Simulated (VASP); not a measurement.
# TlCl: electron bands under strain

TlCl in the cubic space group Pm3̄m, a = 3.834 Å. Computed with LDA in VASP (8 × 8 × 8 k-points). Changes of the cell edges count from the unstrained cell. Each panel has its zero at its own valence-band top.

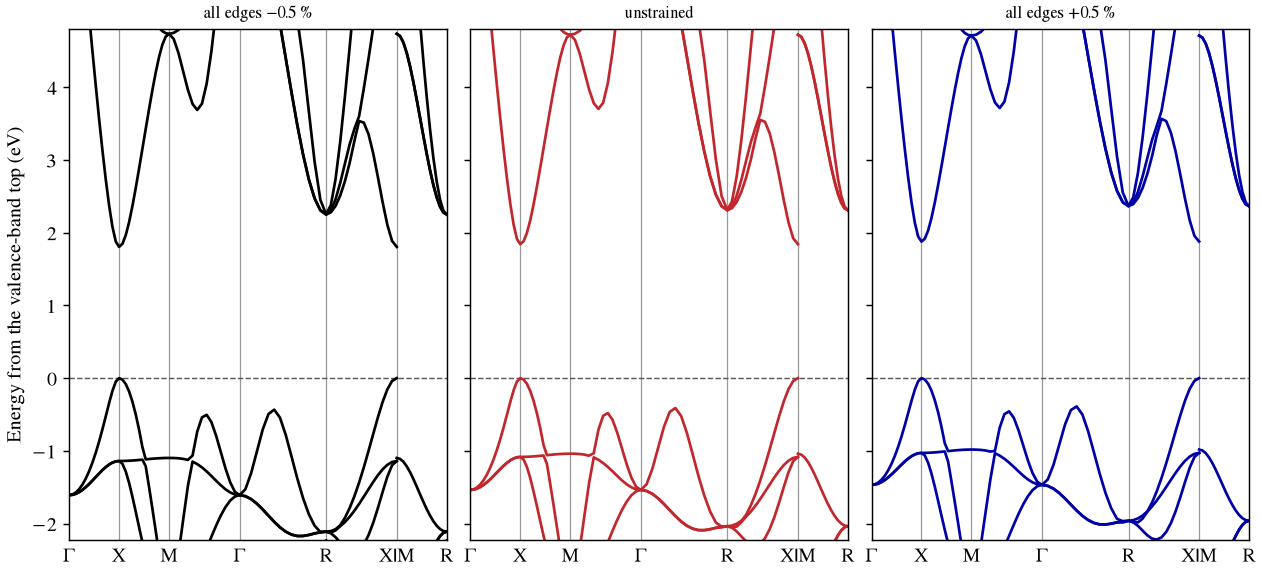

| cell | gap on the path (eV) | smallest vertical gap (eV) | valence top | conduction bottom |
| --- | --- | --- | --- | --- |
| all edges −0.5 % | 1.80 | 1.80 | X | X |
| unstrained | 1.84 | 1.84 | X | X |
| all edges +0.5 % | 1.88 | 1.88 | X | X |

The gap on this path is largest at all edges +0.5 %, 1.88 eV, and smallest at all edges −0.5 %, 1.80 eV. LDA as a rule gives too small a gap, so the measured one is probably larger. The run leaves out spin–orbit coupling, which for Tl splits and shifts bands noticeably.

Wall times of the underlying runs (VASP, SCF and bands, LDA, TlCl, 2 atoms, k-mesh 8×8×8, cutoff 400 eV): 3 runs, 7.8 to 8 s each, on 4 MPI ranks of Intel Xeon 6975P-C (Granite Rapids), shared host.
